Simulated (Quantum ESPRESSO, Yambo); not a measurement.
# Excitons of GaAs (P6_3mc): kernels and approximations, part 2 of 4

Aim: follow the lowest exciton of GaAs (P6_3mc) as the mesh is refined.

Quantum ESPRESSO 7.5 and Yambo 5.3.0; LDA and many-body steps on it, plane waves. Known limits of the many-body steps: not at the basis limit; mesh may overstate the screening; screening runs away on this mesh; no spin-orbit coupling; coarse k mesh; bindings not settled in the k mesh.

So far. Step 4 (Screening and self-energy, 6×6×4 mesh, 106 bands …): The gap on the mesh goes from 0.23 eV to 1.09 eV, a correction of +0.85 eV. Step 5 (Empty states on the mesh, 6×6×4 mesh, 65 bands): On this mesh the gap is 0.235 eV.

## 7. Excitons

Light makes an electron and a hole together. The Bethe-Salpeter equation adds their screened attraction and their exchange, in a window of bands around the gap.

This step: Bethe-Salpeter equation on LDA with a scissors shift, plane waves, norm-conserving pseudopotentials.

File bse3.in:

```
optics
bss
bse
em1s
dipoles
rim_cut
RandQpts= 1000000
RandGvec= 1 RL
Chimod= "HARTREE"
BSKmod= "SEX"
BSEmod= "resonant"
BSSmod= "d"
BSENGexx= 20 Ry
BSENGBlk= 4 Ry
% BSEQptR
 1 | 1 |
%
% BSEBands
 39 | 48 |
%
% BEnRange
 0 | 3 | eV
%
% BDmRange
 0.1 | 0.1 | eV
%
BEnSteps= 61
% BLongDir
 1 | 0 | 0 |
%
% BndsRnXs
 27 | 65 |
%
NGsBlkXs= 4 Ry
% LongDrXs
 1 | 1 | 1 |
%
% KfnQP_E
 0.853 | 1.0 | 1.0 |
%
WRbsWF
FFTGvecs= 47 Ry
```

Started as:

```console
OMP_NUM_THREADS=1 mpirun -n 4 yambo -F bse3.in -J bse3 -C bse3 > bse3.log
```

Output:

```text
 Yambo, version 5.3.0

 [02] CORE Variables Setup
 =========================

  [... cell, symmetries and grids as in the set-up ...]

  [02.05] Energies & Occupations
  ==============================

  [X] === General ===
  [X] Electronic Temperature                        :  0.000000  0.000000 [eV K]
  [X] Bosonic    Temperature                        :  0.000000  0.000000 [eV K]
  [X] Finite Temperature mode                       : no
  [X] El. density                                   :  0.96738E+24 [cm-3]
  [X] Fermi Level                                   :  9.514924 [eV]

  [X] === Gaps and Widths ===
  [X] Conduction Band Min                           :  0.234979 [eV]
  [X] Valence Band Max                              :  0.000000 [eV]
  [X] Filled Bands                                  :   44
  [X] Empty Bands                                   :   45   65
  [X] Direct Gap                                    :  0.234979 [eV]
  [X] Direct Gap localized at k                     :  1
  [X] Indirect Gap                                  :  0.234979 [eV]
  [X] Indirect Gap between kpts                     :  1  1
  [X] Last valence band width                       :  2.838107 [eV]
  [X] 1st conduction band width                     :  2.631242 [eV]

 [03] Transferred momenta grid and indexing
 ==========================================

 [BZ sampling] Q-grid is User defined and/or read from the database

 IBZ Q-points                                      :  24
 BZ  Q-points                                      :  144

 K/Q-points units:
 rlu = crystal or reduced units; cc = cartesian coordinates; iku = interal k-units

 Q [ 1]         [rlu]:  0.000000  0.000000  0.000000
 Q [ 2]         [rlu]:  0.000000  0.000000  0.250000
 Q [ 3]         [rlu]:  0.000000  0.000000 -0.500000
 Q [ 4]         [rlu]: -0.16137E-17  0.16667       0.0000
 Q [ 5]         [rlu]: -0.16137E-17  0.16667      0.25000
 Q [ 6]         [rlu]: -0.16137E-17  0.16667     -0.50000
 Q [ 7]         [rlu]: -0.32275E-17  0.33333       0.0000
 Q [ 8]         [rlu]: -0.32275E-17  0.33333      0.25000
 Q [ 9]         [rlu]: -0.32275E-17  0.33333     -0.50000
 Q [10]         [rlu]:  0.48412E-17 -0.50000       0.0000
     [... 12 further rows ...]
 Q [23]         [rlu]:  0.32275E-17 -0.33333      0.25000
 Q [24]         [rlu]: -0.166667 -0.333333  0.250000

  [03.01] X + BSE indexes
  =======================

   [03.01.01] Sigma indexes
   ========================

 [04] Coloumb potential Random Integration (RIM)
 ===============================================

  [04.01] RIM initialization
  ==========================

  * Diagonal components only detected *

  8 x (sBL volume)        :  0.022448 [a.u.]
  sBZ random points       :  1000000
  Points outside the sBZ  :   7994252
  RL volume               :  0.404070 [a.u.]
  Integrated volume       :  0.404360 [a.u.]

  [04.02] RIM integrals
  =====================

  Gamma point sphere radius             :  0.051170 [a.u.]
  Points outside the sphere             :   799562
  [Int_sBZ(q=0) 1/q^2]*(Vol_sBZ)^(-1/3) =:  7.689155
                                 should be <:  7.795600

  Summary of Coulomb integrals for non-metallic bands |Q|[au] RIM/Bare

  Q [1] 0.100000E-4 0.986346 * Q [2] 0.126210 0.984596
  Q [4] 0.160227 1.087431 * Q [5] 0.203965 1.045777
  Q [22] 0.203965 1.045016 * Q [3] 0.252419 1.004626
  Q [13] 0.277521 1.030559 * Q [6] 0.298978 1.012494
  Q [14] 0.304872 1.022812 * Q [7] 0.320454 1.022867
  Q [23] 0.344412 1.017689 * Q [8] 0.344412 1.018143
[...]
Q [18] 0.493380 1.008517 * Q [11] 0.496974 1.009144
  Q [12] 0.542927 1.007157 * Q [19] 0.555042 1.008207
  Q [20] 0.569211 1.007522 * Q [21] 0.609744 1.006246

 [WARNING] [BS] User bands 39-48 break level degeneracy

 [05] External/Internal QP corrections
 =====================================

 [QP_apply] Action to be applied: USER defined scissor

  [05.01]  QP corrections report
  ==============================

  [K+QP] === General ===
[...]
[K+QP] Direct Gap localized at k                  :  1
  [K+QP] Indirect Gap                               :  1.087979 [eV]
  [K+QP] Indirect Gap between kpts                  :  1  1
  [K+QP] Last valence band width                    :  2.838107 [eV]
  [K+QP] 1st conduction band width                  :  2.631242 [eV]

  [coarse-grid] Minimum Bare Gap        [ev]:  0.234979
  [coarse-grid] Minimum Gap Correction  [ev]:  0.853000

  Eqp @ K [ 1]
  -183.9136 -183.9136 -142.9208 -142.9208 -127.8412 -127.8411 -127.8342 -127.8342
  -127.8342 -127.8342  -94.1355  -94.1355  -94.1331  -94.1331  -94.1329  -94.1329
  -35.36528 -35.36510 -35.36039 -35.36039 -35.35983 -35.35983 -35.35105 -35.35105
  -35.35060 -35.35060 -15.05917 -14.98264 -14.97847 -14.97847 -14.96624 -14.96624
  -14.91250 -14.91249 -14.90050 -14.90050 -12.84279 -11.12246  -6.76323  -1.24828
   -1.24828    -0.190729    -0.208957E-7   0.00000      1.08798      1.40507      4.28585      4.28585
[...]
16.93812
  Eqp @ K [ 2]
[...]
17.48204
  Eqp @ K [ 3]
[...]
16.36862
  Eqp @ K [ 4]
[...]
17.82798
  Eqp @ K [ 5]
[...]
17.48579
  Eqp @ K [ 6]
[...]
18.33292
  Eqp @ K [ 7]
[...]
17.38515
  Eqp @ K [ 8]
[...]
17.79113
  Eqp @ K [ 9]
[...]
13.04423  13.04423  14.88221  14.88222  17.02014  17.02015  17.29144  17.29145
   17.86378
  -127.8342 -127.8342  -94.1356  -94.1355  -94.1331  -94.1330  -94.1330  -94.1330
     [... 117 further rows ...]
   12.69555  13.57737  14.09109  14.76189  15.57823  16.56511  17.26025  17.87564
   18.53863

 [06] Dipoles
 ============

  [06.01] Setup: observables and procedures
  =========================================

  [WARNING] [x,Vnl] slows the Dipoles computation. To neglect it rename the ns.kb_pp file

  [WARNING] [r,Vnl^pseudo] included in position and velocity dipoles.

  [WARNING] In case H contains other non local terms, these are neglected

 [07] Static Dielectric Matrix
 =============================

 [WR./bse3//ndb.em1s]------------------------------------------------------------
  Brillouin Zone Q/K grids (IBZ/BZ)                :   24  144   24  144
  RL vectors                                       :   3405 [WF]
  Coulomb cutoff potential                         : none
  Electronic Temperature                           :  0.000000 [K]
  Bosonic    Temperature                           :  0.000000 [K]
  Static diel. fun.  energies                      : Slater exchange(X)+Perdew & Wang(C)
  wavefunctions                                    : Slater exchange(X)+Perdew & Wang(C)
  Global Gauge                                     : length
  X matrix size                                    :   99
  X band range                                     :   27   65
  X e/h energy range                               : -1.000000 -1.000000 [eV]
  X Time ordering                                  : T
  X Hxc Kernel                                     : HARTREE
  X Drude frequency                                :  0.000000  0.000000
  X poles                                          :  100.0000 [o/o]
  RL vectors in the sum                            :   3405
  [r,Vnl] included                                 : yes
  Field direction                                  :  0.577350E-5  0.577350E-5  0.577350E-5
  BZ energy Double Grid                            : no
  BZ energy DbGd points                            : 0
  BZ Q point size factor                           : -1.000000
  X Optical Averaged directions                    : none

 [08] Bethe Salpeter Equation driver
 ===================================

  [08.01] Bethe Salpeter Equation @q1
  ===================================

   [08.01.01] Transition pre-analysis @q1
   ======================================

   [08.01.02] Transition Groups build-up @q1
   =========================================

   [BSK] Transition groups (total):   48
   [BSK] Size (resonant):   3456
   [BSK]         (total):   3456
   [BSK] N. of matrices :  1

   [08.01.03] Loading Dipoles @q1
   ==============================

   [08.01.04] Independent Particles properties @q1
   ===============================================

   ==========================================================

   [BSE] Exchange components :   953
   [BSE] Correlation components :    99   465

    [08.01.05.01] Screened interaction header I/O
    =============================================

    [08.01.05.02] Main kernel loop
    ==============================

    [08.01.05.03] Wave-Function Phases
    ==================================

    [BSE] WF phases found       :  55.45139 [o/o]

   [08.01.06] BSE solver(s) @q1
   ============================

   [08.01.07] Diago Solver @q1
   ===========================

 [11] Game Over & Game summary
```

This step gave:

* transitions in the window: 3456
* direct gap of the transition levels: 1.088 eV
* lowest state: 1.082 eV
* first strong exciton (over a fiftieth of the strongest listed): 1.082 eV
* binding of the lowest state below the direct gap: 0.005721 eV
* Coulomb term of one mesh cell: 0.01408 eV

The binding is 0.41 times the screened Coulomb term of one mesh cell (0.01 eV), so it is not shown settled.

The lowest state lies at 1.082 eV, 0.006 eV under the direct gap.

Lines within 3 meV are set at the lowest of them, and the highest group, which the list may cut short, is left out; lines within 3 meV are set at the lowest of them, and the highest group, which the list may cut short, is left out. Exciton lines, with heights relative to the strongest:

```
position (eV)  lines merged  strength, relative
        1.082             2                 100
        1.272             1                 0.0
        1.395             2                 0.0
        1.594             1                 0.0
        1.823             2                 0.0
        1.838             2                 0.0
        2.330             2                 0.0
        2.619             2                  11
        2.665             2                 1.5
        2.673             2                 0.0
```

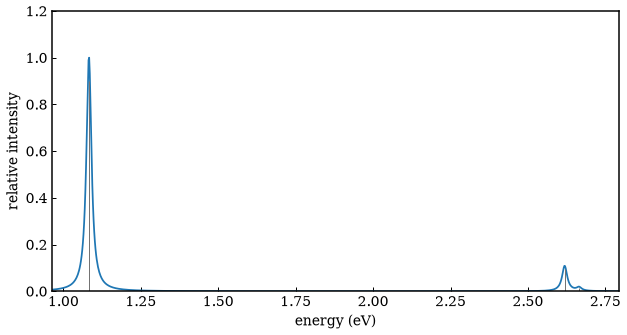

The exciton spectrum, broadened with Lorentzians of width 0.020 eV; bars mark the lines.

The ε₂ has structure finer than the step of the table below, so its rows give means over 0.2 eV, whole bins alone (the curve runs from 0 to 3 eV). Peaks (eV: height): BSE 1.10: 298, 2.65: 40.5; no electron-hole interaction 1.10: 294.

Field along x; broadening 0.1 eV; transition window only. Limits: finite bands, cutoff and mesh; screening runs away on this mesh; no spin-orbit coupling; exciton not shown settled in the k mesh. ε₂ against photon energy; means over each step:

```
photon energy (eV)   BSE  no electron-hole interaction
               0.2  4.13                          3.94
               0.4  6.81                          6.49
               0.6  13.5                          12.7
               0.8  38.5                          35.9
               1.0   189                           178
               1.2   149                           151
               1.4  30.8                          30.9
               1.6  12.2                          11.9
               1.8  6.95                          6.64
               2.0  5.19                          4.71
               2.2  5.38                          4.35
               2.4  10.5                          6.40
               2.6  33.5                          20.9
               2.8  21.4                          24.9
```

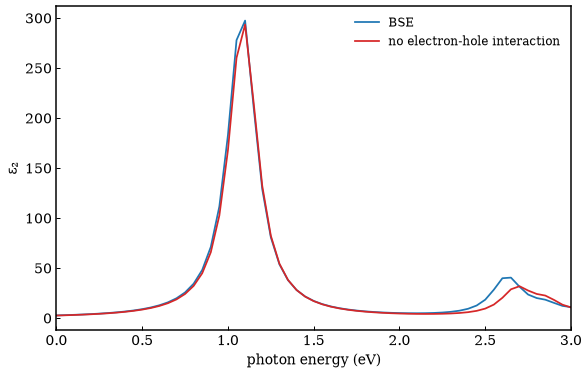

ε₂, plotted against photon energy.

The program warns that the window of bands cuts a degenerate level, which breaks the symmetry of states and spectrum.

## 8. Triplet (no exchange term)

bse4.in, as its differences from bse3.in of step 7:

```diff
@@ -12,3 +12,3 @@
 BSSmod= "d"
-BSENGexx= 20 Ry
+BSENGexx= 1 RL
 BSENGBlk= 4 Ry
```

Started as:

```console
OMP_NUM_THREADS=1 mpirun -n 4 yambo -F bse4.in -J bse4,bse3_W -C bse4 > bse4.log
```

Output:

```text
 Yambo, version 5.3.0

 [02] CORE Variables Setup
 =========================

  [... cell, symmetries and grids as in the set-up ...]

  [02.05] Energies & Occupations
  ==============================

  [X] === General ===
  [X] Electronic Temperature                        :  0.000000  0.000000 [eV K]
  [X] Bosonic    Temperature                        :  0.000000  0.000000 [eV K]
  [X] Finite Temperature mode                       : no
  [X] El. density                                   :  0.96738E+24 [cm-3]
  [X] Fermi Level                                   :  9.514924 [eV]

  [X] === Gaps and Widths ===
  [X] Conduction Band Min                           :  0.234979 [eV]
  [X] Valence Band Max                              :  0.000000 [eV]
  [X] Filled Bands                                  :   44
  [X] Empty Bands                                   :   45   65
  [X] Direct Gap                                    :  0.234979 [eV]
  [X] Direct Gap localized at k                     :  1
  [X] Indirect Gap                                  :  0.234979 [eV]
  [X] Indirect Gap between kpts                     :  1  1
  [X] Last valence band width                       :  2.838107 [eV]
  [X] 1st conduction band width                     :  2.631242 [eV]

 [03] Transferred momenta grid and indexing
 ==========================================

 IBZ Q-points                                      :  24
 BZ  Q-points                                      :  144

 K/Q-points units:
 rlu = crystal or reduced units; cc = cartesian coordinates; iku = interal k-units

 Q [ 1]         [rlu]:  0.000000  0.000000  0.000000
 Q [ 2]         [rlu]:  0.000000  0.000000  0.250000
 Q [ 3]         [rlu]:  0.000000  0.000000 -0.500000
[...]
[K+QP] Conduction Band Min                        :  1.087979 [eV]
  [K+QP] Valence Band Max                           :  0.000000 [eV]
  [K+QP] Filled Bands                               :   44
  [K+QP] Empty Bands                                :   45   65
  [K+QP] Direct Gap                                 :  1.087979 [eV]
  [K+QP] Direct Gap localized at k                  :  1
  [K+QP] Indirect Gap                               :  1.087979 [eV]
  [K+QP] Indirect Gap between kpts                  :  1  1
  [K+QP] Last valence band width                    :  2.838107 [eV]
  [K+QP] 1st conduction band width                  :  2.631242 [eV]

  [coarse-grid] Minimum Bare Gap        [ev]:  0.234979
  [coarse-grid] Minimum Gap Correction  [ev]:  0.853000

  Eqp @ K [ 1]
  -183.9136 -183.9136 -142.9208 -142.9208 -127.8412 -127.8411 -127.8342 -127.8342
  -127.8342 -127.8342  -94.1355  -94.1355  -94.1331  -94.1331  -94.1329  -94.1329
  -35.36528 -35.36510 -35.36039 -35.36039 -35.35983 -35.35983 -35.35105 -35.35105
[...]
16.93812
  Eqp @ K [ 2]
[...]
17.48204
  Eqp @ K [ 3]
[...]
16.36862
[...]
Eqp @ K [ 8]
[...]
Eqp @ K [ 9]
[...]
17.86378
  -127.8342 -127.8342  -94.1356  -94.1355  -94.1331  -94.1330  -94.1330  -94.1330
     [... 117 further rows ...]
   12.69555  13.57737  14.09109  14.76189  15.57823  16.56511  17.26025  17.87564
   18.53863

 [06] Dipoles
 ============

  [06.01] Setup: observables and procedures
  =========================================

  [WARNING] [r,Vnl^pseudo] included in position and velocity dipoles.

  [WARNING] In case H contains other non local terms, these are neglected

 [07] Static Dielectric Matrix
 =============================

    [08.01.05.02] Main kernel loop
    ==============================

    [08.01.05.03] Wave-Function Phases
    ==================================

    [BSE] WF phases found       :  55.45139 [o/o]

   [08.01.06] BSE solver(s) @q1
   ============================

   [08.01.07] Diago Solver @q1
   ===========================

 [11] Game Over & Game summary
```

The lowest triplet lies at 1.077 eV; without spin-orbit coupling triplets are dark, so no spectrum is read.

The program warns that the window of bands cuts a degenerate level, which breaks the symmetry of states and spectrum.

## 9. Empty states on the mesh, 9×9×6 mesh, 65 bands

This step: Quantum ESPRESSO 7.5; DFT, LDA, plane waves, norm-conserving pseudopotentials.

File pw.in:

```
&control
  calculation = 'nscf'
  prefix = 'x'
  outdir = 'o'
  pseudo_dir = 'pseudo'
/
&system
  ibrav = 0
  nat = 4
  ntyp = 2
  ecutwfc = 104.0
  nbnd = 65
  force_symmorphic = .true.
/
&electrons
  conv_thr = 1e-9
  electron_maxstep = 80
  diago_full_acc = .true.
  diago_thr_init = 5e-6
/
ATOMIC_SPECIES
  Ga 69.723 Ga.upf
  As 74.922 As.upf
CELL_PARAMETERS angstrom
  3.9935904432 0.0000000000 0.0000000000
  -1.9967952216 3.4585507761 0.0000000000
  0.0000000000 0.0000000000 6.5861091900
ATOMIC_POSITIONS crystal
  Ga 0.3333333333 0.6666666667 1.0000000000
  Ga 0.6666666667 0.3333333333 0.5000000000
  As 0.3333333333 0.6666666667 0.3740159000
  As 0.6666666667 0.3333333333 0.8740159000
K_POINTS automatic
  9 9 6 0 0 0
```

Started as:

```console
OMP_NUM_THREADS=1 mpirun -n 4 pw.x -nk 4 -in pw.in > pw.out
```

Output:

```text
[banner, memory and clock lines left out]
Program PWSCF v.7.5 starts

     Atomic positions and unit cell read from directory:
     o/x.save/

     Message from routine setup:
     using ibrav=0 with symmetry is DISCOURAGED, use correct ibrav instead

     G-vector sticks info

     bravais-lattice index     =            0
     lattice parameter (alat)  =       7.5468  a.u.
     unit-cell volume          =     613.8796 (a.u.)^3
     number of atoms/cell      =            4
     number of atomic types    =            2
     number of electrons       =        88.00
[...]
25.9184

          k = 0.0000 0.0000 0.2021 ( 11020 PWs)   bands (ev):

  -174.3987-174.3987-133.4059-133.4059-118.3262-118.3262-118.3193-118.3193
  -118.3192-118.3192 -84.6207 -84.6206 -84.6181 -84.6181 -84.6181 -84.6181
[...]
13.8358  14.2482  14.2482  16.5765  17.2307  18.5600  18.5600  18.6418
    20.4667  20.8816  20.8816  21.2526  21.2526  22.5282  23.9546  23.9546
    25.5172

          k = 0.0000 0.0000-0.3032 ( 11044 PWs)   bands (ev):

     [... further k-points ...]

     highest occupied, lowest unoccupied level (ev):     9.5149    9.7499

     XML data file, pseudopotentials, collected wavefunctions
```

Elapsed: 53 s, on 4 MPI ranks; peak memory 0.51 GiB.

Numbers from this step:

```yaml
gap: 0.2350 eV
k_of_the_valence_top: 0, 0, 0
k_of_the_conduction_bottom: 0, 0, 0
least_direct_gap: 0.2350 eV
k_points_computed: 62
lowest_point_of_the_top_converged_band_above_the_valence_top: 15.52 eV
```

On this mesh the gap is 0.235 eV.

## 10. Conversion and set-up

This step: Yambo 5.3.0; conversion and set-up on LDA, plane waves, norm-conserving pseudopotentials.

Started as:

```console
(cd o/x.save; p2y > p2y.log; mv SAVE ../..); yambo > setup.log
```

Output:

```text
 Yambo, version 5.3.0

 [02] CORE Variables Setup
 =========================

  [02.01] Unit cells
  ==================

  Cell kind             :  HCP
  Atoms in the cell     :  Ga  As
  number of Ga atoms    :  2
  number of As atoms    :  2

  List of atomic masses
  Mass of Ga    :  69.72300
  Mass of As    :  74.92200

  List of atomic coordinates    : [cc]
  Ga1       : -0.37734E-09   4.3571       12.446      order 1
  Ga2       :  3.773396  2.178571  6.222971  order 2
  As1       : -0.37734E-09   4.3571       4.6550      order 3
[...]
Q [ 1]         [rlu]:  0.000000  0.000000  0.000000
 Q [ 2]         [rlu]:  0.000000  0.000000  0.166667
 Q [ 3]         [rlu]:  0.000000  0.000000  0.333333
[...]
Q [ 8]         [rlu]: -0.10758E-17  0.11111     -0.50000
 Q [ 9]         [rlu]: -0.21516E-17  0.22222       0.0000
 Q [10]         [rlu]: -0.21516E-17  0.22222      0.16667
     [... 38 further rows ...]
 Q [49]         [rlu]:  0.10758E-17 -0.11111      0.16667
 Q [50]         [rlu]:  0.10758E-17 -0.11111      0.33333

 Remaining 12 points informations can be written running with -fatlog

  [03.01] X indexes
  =================

   [03.01.01] Sigma indexes
   ========================

 [06] Game Over & Game summary
```

(Continued in part 3 of 4.)

[Paths, hosts, dates, memory and timing lines, banners, echoed tables and standing remarks are left out of the program output.]

[Logs are printed without paths, hosts, clocks, repeated set-up lines and the standing remarks that a program may print on its own settings, such as how far it seeks lower states.]

[Runs of the session that timed out or met a known fault of the program may be left out.]

[Hosts, paths, dates, database ids (printed as entryN), source tags and the programs' standing remarks are cut or masked in the printed files.]
